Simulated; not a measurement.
C₆N: single-point calculation

- system: C₆N (slab, 14 atoms in the cell)
- method: DFT PBE+D3(BJ), scalar-relativistic, plane waves, PAW, PAW set soft_1, no spin polarisation

The structure derives from an entry of the Crystallography Open Database. Figures and captions count atoms from 1; the log counts them from 0 in places.

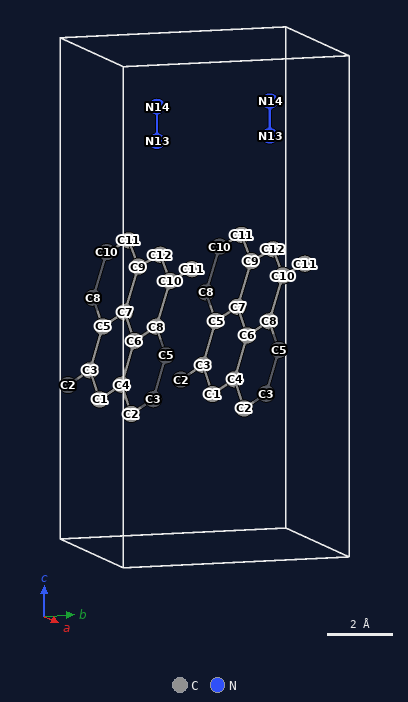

Fig. 1: The structure (ball-and-stick view of the 1 × 2 repeat of the cell, with the vacuum cut short, seen slightly off an axis; neighbours outside the cell are drawn fainter; atoms are numbered from 1 in the order of the input). Near neighbours in the crystal (not all of them lie inside the picture): C has 2 C at 1.38 to 1.42 Å; C has 3 C at 1.38 to 1.49 Å; N has 1 N at 1.10 Å.

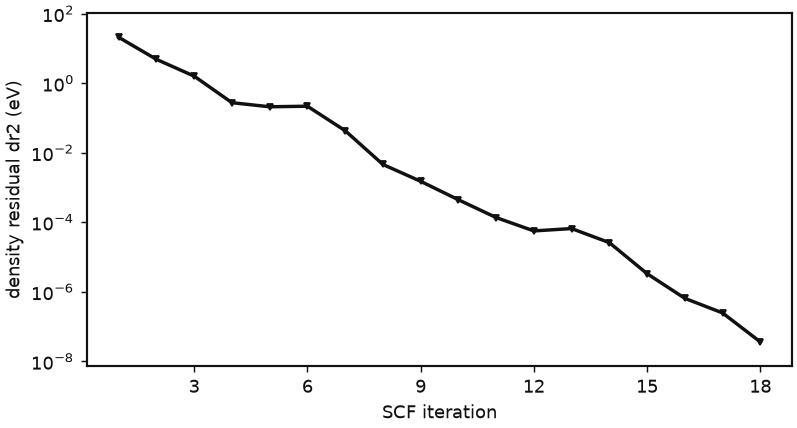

Fig. 2: Convergence of the self-consistent field: density residual dr2 against the SCF iteration. The residual falls almost steadily, with no more than small rises.

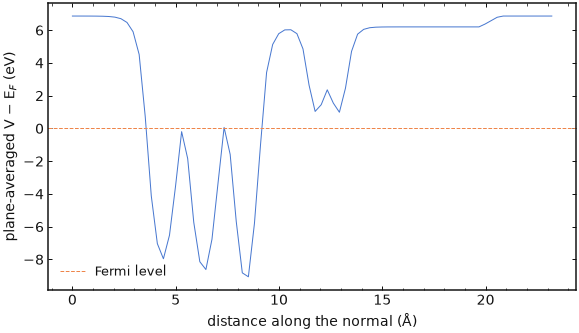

Fig. 3: Plane average of the electrostatic potential energy of an electron across the cell, from the Fermi level. The vacuum level lies 6.20 eV above the Fermi level on the upper side and 6.87 eV on the lower.

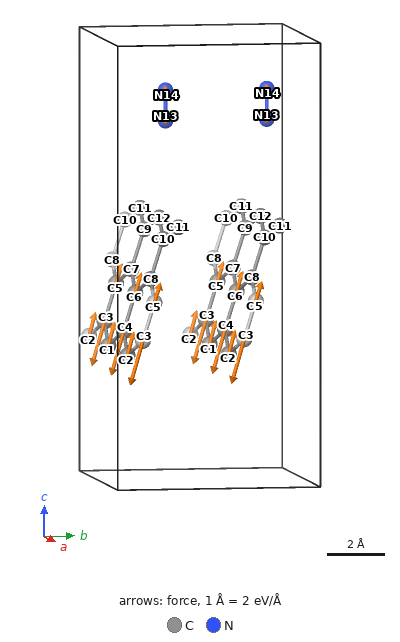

Fig. 4: Forces on the atoms as orange arrows (ball-and-stick view of the 1 × 2 repeat of the cell, with the vacuum cut short, seen slightly off an axis; neighbours outside the cell are drawn fainter; atoms are numbered from 1 in the order of the input); the smallest are left out. The largest act on C3 (3.32 eV/Å); C4 (3.31 eV/Å); C1, C2 (1.78 eV/Å); C6 (1.53 eV/Å), among others. The geometry is not a stationary point of this energy.

These pictures come from the run below.

### Input file
```yaml
crystal:
  lattice:
    - [4.929222855, 0.0, 0.0]
    - [0.6166369006, 3.5586578719, 0.0]
    - [0.0, 0.0, 23.4976437319]
  atoms:
    - { symbol: C, position: [0.3564276906, 0.1499632937, 0.1702298343] }
    - { symbol: C, position: [0.8564276906, 0.1499632937, 0.1702298343] }
    - { symbol: C, position: [0.0989390322, 0.2099625304, 0.1991270674] }
    - { symbol: C, position: [0.5989390322, 0.2099625304, 0.1991270674] }
    - { symbol: C, position: [0.0841110521, 0.3299262058, 0.2569047739] }
    - { symbol: C, position: [0.5841110521, 0.3299262058, 0.2569047739] }
    - { symbol: C, position: [0.326666737, 0.3895095889, 0.2850339125] }
    - { symbol: C, position: [0.826666737, 0.3895095889, 0.2850339125] }
    - { symbol: C, position: [0.310517815, 0.5194460093, 0.3452144215] }
    - { symbol: C, position: [0.810517815, 0.5194460093, 0.3452144215] }
    - { symbol: C, position: [0.0532190619, 0.5779315754, 0.3701496129] }
    - { symbol: C, position: [0.5532190619, 0.5779315754, 0.3701496129] }
    - { symbol: "N", position: [0.0532190619, 0.8279315754, 0.5020777345] }
    - { symbol: "N", position: [0.0532190619, 0.8279315754, 0.548890939] }
basis:
  ecutwfc: 420
kpoints:
  mp_grid: { grid: [6, 8, 1] }
hamiltonian:
  xc: pbe
  pseudopotentials: { kind: paw, paw: { folder: soft_1 } }
  dispersion: d3bj
scf:
  occupations: { method: gaussian, width: 0.05 }
output:
  forces: true
  eigenvalues: true
efield:
  axis: 3
  dipole_correction: true
  ramp_width: 0.04
```

Command:
```bash
dft run input.yaml --threads 1 --pin off --max-ram 3072MiB --backend cpu --events-out ev --progress --plain --runs-dir out
```

### Output
```
Engine: dft, x86_64-unknown-linux-gnu
Pseudopotentials: kind: paw
Pseudopotential: C, paw, valence charge 4, recommended cutoff 420 eV (normal), [file]
Pseudopotential: N, paw, valence charge 5, recommended cutoff 420 eV (normal), [file]
Functional definition: PBE
  parameter kappa = 0.804
  parameter beta = 0.06672455060314922
  exchange = pbe_x(kappa = kappa, mu = beta*pi^2/3)
  correlation = pbe_c(beta = beta)
Crystal: 14 atoms, lattice volume = 412.182 Å³
Basis set: ecut = 420 eV, 8035 PW (Γ), exchange–correlation on 72×50×320 points (8 copies of the dense FFT grid, shifted against one another)
Bands: 43, of which v1, the nominal top of the filled ones, is band 29 counted from 1 (28 counted from 0)
Symmetry: 1 space group operations
Space group: P1 (ITA 1), of the structure as read, at distance tolerance 7.4e-5 Å
k-points: 26 of 48 (time reversal used)
Non-local potential: C, projectors of the file, l = 0: 2, l = 1: 2, l = 2: 1
Non-local potential: N, projectors of the file, l = 0: 2, l = 1: 2, l = 2: 1
PAW form: soft (Blöchl's): semilocal exchange-correlation on the pseudo side does not see the compensation charge
PAW one-centre angular grid: C, 110 points (default); XC on 64 Gauss nodes
PAW one-centre angular grid: N, 110 points (default); XC on 64 Gauss nodes
Initial wavefunctions: pseudopotential atomic-orbital guess
Functional: x = pbe(κ = 0.804, μ = 0.2195149727645171), c = pbe(β = 0.06672455060314922)
SCF iter   1: F=—  HF=-3774.419739 eV  |F-HF|=—  |Δ(HF+E_count)|=         —  Δρ=7.01e-2  dr2=2.08e1  ethr=3.10e-3  p=0.000 e·Å  D=1.29e-7 V/Å  ΔV_dip=-0.00 eV  dr2_dipole=1.53e0  V_vac-E_F(+/−)=8.69/8.69 eV  ⟨swp⟩=7.7  Hψ=5607  notcnv=0  defer=85
efield: sawtooth ramp at fractional position 0.8396 (placed from the atoms, in the widest stretch of the axis that holds none; the zero of the levels goes with the place), width 0.0400; the density the first Hamiltonian is built on has a dipole p = 0.000 e·Å; the dipole correction subtracts the counter field D = 1.29e-7 V/Å, which shifts the + side's vacuum level by -0.00 eV against the − side's; the planar-averaged density in the ramp window peaks in size at 7.0e-7 e/Å³
preconditioner: auto → LDOS  [metal: Δε(μ)=0.015 eV  Ē_g=13.435 eV  σ=0.050 eV  W_gap=0.16  n_scr=50 (ndim 8)  ℏωp=13.7 eV  f_vac=0.559  D(μ)=9.14/eV (n_scr^D=52)  β→1.0]
SCF iter   2: F=—  HF=-3768.445033 eV  |F-HF|=—  |Δ(HF+E_count)|=    5.97e0  Δρ=2.38e-2  dr2=4.83e0  ethr=3.10e-3  p=0.139 e·Å  D=6.09e-2 V/Å  ΔV_dip=-1.43 eV  dr2_dipole=4.65e-1  V_vac-E_F(+/−)=6.59/8.02 eV  ⟨swp⟩=3.6  Hψ=2872  notcnv=0  defer=187
SCF iter   3: F=—  HF=-3767.977977 eV  |F-HF|=—  |Δ(HF+E_count)|=   4.67e-1  Δρ=9.13e-3  dr2=1.59e0  ethr=3.10e-3  p=-0.004 e·Å  D=-1.91e-3 V/Å  ΔV_dip=0.04 eV  dr2_dipole=3.67e-1  V_vac-E_F(+/−)=7.75/7.70 eV  ⟨swp⟩=2.9  Hψ=2341  notcnv=0  defer=156
SCF iter   4: F=—  HF=-3767.903092 eV  |F-HF|=—  |Δ(HF+E_count)|=   7.49e-2  Δρ=5.39e-3  dr2=2.74e-1  ethr=2.74e-3  p=0.027 e·Å  D=1.16e-2 V/Å  ΔV_dip=-0.27 eV  dr2_dipole=4.70e-4  V_vac-E_F(+/−)=7.17/7.44 eV  ⟨swp⟩=1.1  Hψ=1276  notcnv=0  defer=154
SCF iter   5: F=—  HF=-3767.858296 eV  |F-HF|=—  |Δ(HF+E_count)|=   4.48e-2  Δρ=3.94e-3  dr2=2.09e-1  ethr=4.73e-4  p=0.067 e·Å  D=2.92e-2 V/Å  ΔV_dip=-0.69 eV  dr2_dipole=2.02e-2  V_vac-E_F(+/−)=6.48/7.17 eV  ⟨swp⟩=2.2  Hψ=1628  notcnv=0  defer=170
SCF iter   6: F=—  HF=-3767.850830 eV  |F-HF|=—  |Δ(HF+E_count)|=   7.47e-3  Δρ=5.05e-3  dr2=2.17e-1  ethr=3.61e-4  p=0.036 e·Å  D=1.57e-2 V/Å  ΔV_dip=-0.37 eV  dr2_dipole=8.99e-3  V_vac-E_F(+/−)=6.57/6.94 eV  ⟨swp⟩=2.1  Hψ=2223  notcnv=0  defer=168
SCF iter   7: F=—  HF=-3767.828664 eV  |F-HF|=—  |Δ(HF+E_count)|=   2.22e-2  Δρ=2.07e-3  dr2=4.29e-2  ethr=3.61e-4  p=0.059 e·Å  D=2.57e-2 V/Å  ΔV_dip=-0.60 eV  dr2_dipole=8.25e-3  V_vac-E_F(+/−)=6.24/6.84 eV  ⟨swp⟩=2.0  Hψ=1918  notcnv=0  defer=168
SCF iter   8: F=—  HF=-3767.826457 eV  |F-HF|=—  |Δ(HF+E_count)|=   2.21e-3  Δρ=8.82e-4  dr2=4.58e-3  ethr=7.41e-5  p=0.056 e·Å  D=2.48e-2 V/Å  ΔV_dip=-0.58 eV  dr2_dipole=1.45e-6  V_vac-E_F(+/−)=6.20/6.79 eV  ⟨swp⟩=1.3  Hψ=1281  notcnv=0  defer=162
SCF iter   9: F=—  HF=-3767.826399 eV  |F-HF|=—  |Δ(HF+E_count)|=   5.82e-5  Δρ=4.41e-4  dr2=1.50e-3  ethr=7.89e-6  p=0.063 e·Å  D=2.76e-2 V/Å  ΔV_dip=-0.65 eV  dr2_dipole=1.17e-4  V_vac-E_F(+/−)=6.16/6.81 eV  ⟨swp⟩=2.0  Hψ=1154  notcnv=0  defer=162
SCF iter  10: F=—  HF=-3767.826236 eV  |F-HF|=—  |Δ(HF+E_count)|=   1.63e-4  Δρ=2.37e-4  dr2=4.42e-4  ethr=2.59e-6  p=0.065 e·Å  D=2.83e-2 V/Å  ΔV_dip=-0.67 eV  dr2_dipole=6.26e-5  V_vac-E_F(+/−)=6.18/6.84 eV  ⟨swp⟩=2.9  Hψ=1659  notcnv=0  defer=162
SCF iter  11: F=—  HF=-3767.826222 eV  |F-HF|=—  |Δ(HF+E_count)|=   1.39e-5  Δρ=1.18e-4  dr2=1.36e-4  ethr=7.63e-7  p=0.065 e·Å  D=2.86e-2 V/Å  ΔV_dip=-0.67 eV  dr2_dipole=2.73e-5  V_vac-E_F(+/−)=6.18/6.86 eV  ⟨swp⟩=1.0  Hψ=948  notcnv=0  defer=162
SCF iter  12: F=—  HF=-3767.826219 eV  |F-HF|=—  |Δ(HF+E_count)|=   3.34e-6  Δρ=6.29e-5  dr2=5.61e-5  ethr=2.35e-7  p=0.065 e·Å  D=2.85e-2 V/Å  ΔV_dip=-0.67 eV  dr2_dipole=8.00e-6  V_vac-E_F(+/−)=6.19/6.86 eV  ⟨swp⟩=2.4  Hψ=1180  notcnv=0  defer=162
SCF iter  13: F=—  HF=-3767.826286 eV  |F-HF|=—  |Δ(HF+E_count)|=   6.74e-5  Δρ=6.16e-5  dr2=6.56e-5  ethr=9.68e-8  p=0.064 e·Å  D=2.83e-2 V/Å  ΔV_dip=-0.66 eV  dr2_dipole=1.57e-5  V_vac-E_F(+/−)=6.20/6.86 eV  ⟨swp⟩=1.0  Hψ=954  notcnv=0  defer=162
SCF iter  14: F=—  HF=-3767.826286 eV  |F-HF|=—  |Δ(HF+E_count)|=   4.91e-7  Δρ=3.43e-5  dr2=2.58e-5  ethr=9.68e-8  p=0.064 e·Å  D=2.82e-2 V/Å  ΔV_dip=-0.66 eV  dr2_dipole=6.10e-6  V_vac-E_F(+/−)=6.20/6.87 eV  ⟨swp⟩=1.0  Hψ=948  notcnv=0  defer=162
SCF iter  15: F=—  HF=-3767.826287 eV  |F-HF|=—  |Δ(HF+E_count)|=   9.12e-7  Δρ=1.97e-5  dr2=3.30e-6  ethr=4.46e-8  p=0.064 e·Å  D=2.82e-2 V/Å  ΔV_dip=-0.66 eV  dr2_dipole=7.56e-8  V_vac-E_F(+/−)=6.20/6.87 eV  ⟨swp⟩=1.0  Hψ=948  notcnv=0  defer=162
SCF iter  16: F=—  HF=-3767.826286 eV  |F-HF|=—  |Δ(HF+E_count)|=   1.99e-7  Δρ=7.34e-6  dr2=6.45e-7  ethr=5.68e-9  p=0.064 e·Å  D=2.81e-2 V/Å  ΔV_dip=-0.66 eV  dr2_dipole=2.73e-8  V_vac-E_F(+/−)=6.20/6.87 eV  ⟨swp⟩=2.0  Hψ=1486  notcnv=0  defer=162
SCF iter  17: F=—  HF=-3767.826286 eV  |F-HF|=—  |Δ(HF+E_count)|=   1.30e-7  Δρ=4.03e-6  dr2=2.45e-7  ethr=1.11e-9  p=0.064 e·Å  D=2.81e-2 V/Å  ΔV_dip=-0.66 eV  dr2_dipole=4.25e-8  V_vac-E_F(+/−)=6.20/6.86 eV  ⟨swp⟩=2.0  Hψ=1208  notcnv=0  defer=162
SCF iter  18: F=-3767.826286 eV  HF=-3767.826286 eV  |F-HF|=1.03e-8  |Δ(HF+E_count)|=   2.73e-8  Δρ=1.26e-6  dr2=3.59e-8  ethr=1.72e-10  p=0.064 e·Å  D=2.81e-2 V/Å  ΔV_dip=-0.66 eV  dr2_dipole=1.12e-8  V_vac-E_F(+/−)=6.20/6.86 eV  ⟨swp⟩=25.0  Hψ=7681  notcnv=0
SCF 1 converged in 18 iterations: F = -3767.826286 eV  dr2 = 3.59e-8
  greatest PAW one-centre occupation: 0.859 electrons in one spin orbital (limit 2), on the N atom at site 13 (counted from 0), in its partial waves of l = 0
SCF converged after 18 iterations
Free energy (F): -3767.826286 eV
Harris-Foulkes:  -3767.826286 eV  (|F-HF|=1.03e-8)
Internal energy: -3767.809744 eV  (E = F + TS)
E sigma→0 (E₀):  -3767.818015 eV
Entropy (-TS):   -0.016543 eV (-1.182 meV/atom)
Fermi energy:    -2.585341 eV
Dipole field:    D = 0.028209 V/Å  (p = 0.064255 e·Å, saw-weighted, corrected)
Work function:   Φ+ = 6.2025 eV   Φ− = 6.8653 eV
Levels:          The Fermi level and band energies are counted from a zero that moves with the ramp; work functions are not
--- Per-component energies (eV) ---
  E_band       = -626.295481
  E_kinetic    = 1283.295876
  E_local      = -27975.226064  (includes V_loc(G=0)·N_el)
  E_nonlocal   = 361.612590
  E_hartree    = 13329.785753
  E_xc         = -667.956192
  E_vxc        = -824.619409  (∫ρ·V_xc dr)
  E_paw        = -1455.378821  (= ΣΔE_a)
  E_vpaw       = -132.641033  (= ΣTr[D̂ρ^β])
  E_aug_tail   = 0.001833  (compensation charges beyond the density's cutoff)
  E_efield     = 0.000906  (sawtooth field / dipole correction)
  E_vefield    = 1.716159  (∫n·V_field dr)
  E_ewald      = 11357.533208
  E_disp       = -1.478832  (pairwise vdW)
  E_smearing   = -0.016543  (= −TS)
  E_closure    = 0.000000  (closes the sum)
  Σ components = -3767.826286   (vs F -3767.826286, Δ=0.00e0)
--- Forces (eV/Å), atoms counted from 1 ---
  atom   1  C      0.02643428     0.47387863     1.71430202
  atom   2  C     -0.00208089     0.47402498     1.71203514
  atom   3  C     -0.00815719    -0.94408188    -3.18136489
  atom   4  C     -0.00846006    -0.93835931    -3.16979169
  atom   5  C     -0.00880410     0.46406983     1.43568865
  atom   6  C      0.00172793     0.46805119     1.45892773
  atom   7  C     -0.02475780     0.00067007     0.01499732
  atom   8  C      0.02201487    -0.00597053     0.00598410
  atom   9  C      0.00403363     0.02607119     0.03977526
  atom  10  C     -0.01006857     0.00436889    -0.01869486
  atom  11  C     -0.02323996    -0.07293096    -0.15589490
  atom  12  C      0.02369894     0.02995790     0.14217140
  atom  13  N      0.01148082     0.03555528    -0.32429537
  atom  14  N     -0.00382431    -0.01531074     0.32608712
  max |Σ_I F_I| component: 7.30e-5 eV/Å
--- Band table (eV; the first three rows and the last of 26) ---
  k-point 0: bands = ["-24.8692", "-21.3895", "-19.6468", "-17.2537", "-17.1652", "-17.1146", "-15.4633", "-15.2482", "-13.4403", "-13.4183", "-12.7995", "-10.2165", "-9.6932", "-9.5425", "-8.7568", "-8.5184", "-8.3881", "-8.2807", "-8.0127", "-7.3363", "-7.0386", "-6.9362", "-5.8484", "-5.3210", "-4.4461", "-4.0943", "-3.1093", "-2.9809", "-2.9325", "-2.0317", "-1.6503", "-1.2182", "-0.1735", "0.4577", "1.3252", "1.3749", "1.8153", "2.9041", "2.9961", "3.7312", "4.0102", "4.3133", "4.6364"]
  k-point 1: bands = ["-24.8643", "-21.3558", "-19.6228", "-17.2426", "-17.1686", "-17.0744", "-15.4539", "-15.2331", "-13.4405", "-13.4087", "-12.7983", "-10.1989", "-9.6941", "-9.5445", "-8.7709", "-8.6951", "-8.5183", "-8.2708", "-8.1037", "-7.3363", "-7.1231", "-6.9864", "-5.8484", "-5.3579", "-4.6703", "-4.1565", "-3.0990", "-2.9497", "-2.9207", "-1.9886", "-1.7516", "-1.3225", "-0.1548", "0.3955", "1.3731", "1.3980", "1.6736", "3.1464", "3.3454", "3.9089", "4.1650", "4.6943", "4.7757"]
  k-point 2: bands = ["-24.8525", "-21.2717", "-19.5645", "-17.2171", "-17.1397", "-17.0136", "-15.4274", "-15.2014", "-13.4321", "-13.3944", "-12.7969", "-10.1557", "-9.6966", "-9.5489", "-9.3446", "-8.7555", "-8.5183", "-8.3005", "-8.2461", "-7.5506", "-7.3362", "-6.9093", "-5.8484", "-5.5110", "-5.0198", "-4.4306", "-3.0753", "-2.8915", "-2.8790", "-2.0220", "-1.8983", "-1.5810", "-0.2091", "0.2962", "1.2788", "1.4441", "1.4830", "3.6240", "4.2600", "4.4380", "4.7396", "4.9730", "5.3119"]
  k-point 25: bands = ["-24.8351", "-20.0784", "-20.0734", "-18.4518", "-18.4413", "-16.2283", "-16.2209", "-12.5863", "-12.5810", "-11.3568", "-11.3494", "-10.6889", "-10.6880", "-10.0851", "-9.1319", "-9.1267", "-8.6712", "-8.6661", "-8.5401", "-8.4261", "-8.4235", "-8.2455", "-6.8181", "-6.7585", "-6.7502", "-4.4622", "-4.4549", "-2.5669", "-2.5599", "-2.4567", "-2.4503", "0.2436", "0.2620", "0.9861", "1.4142", "2.9724", "2.9771", "4.9850", "5.0002", "5.6094", "6.0083", "6.8603", "6.8710"]
```

### Results in brief

```json
{"quantity": "outcome", "value": "converged"}
{"quantity": "electrons treated", "value": "58"}
{"quantity": "free energy", "value": "−3767.8263 eV"}
{"quantity": "work function, top face", "value": "6.20 eV"}
{"quantity": "work function, bottom face", "value": "6.87 eV"}
{"quantity": "Fermi energy", "value": "−2.585 eV"}
{"quantity": "gap on the k-point mesh", "value": "none (metallic)"}
{"quantity": "work function (upper face)", "value": "6.20 eV"}
{"quantity": "largest force (length of the vector)", "value": "3.318 eV/Å"}
{"quantity": "hardware", "value": "1 thread of Intel Xeon (Granite Rapids), 32 GiB of memory available, shared host"}
{"quantity": "wall time", "value": "33 s"}
{"quantity": "peak memory", "value": "0.71 GiB"}
```
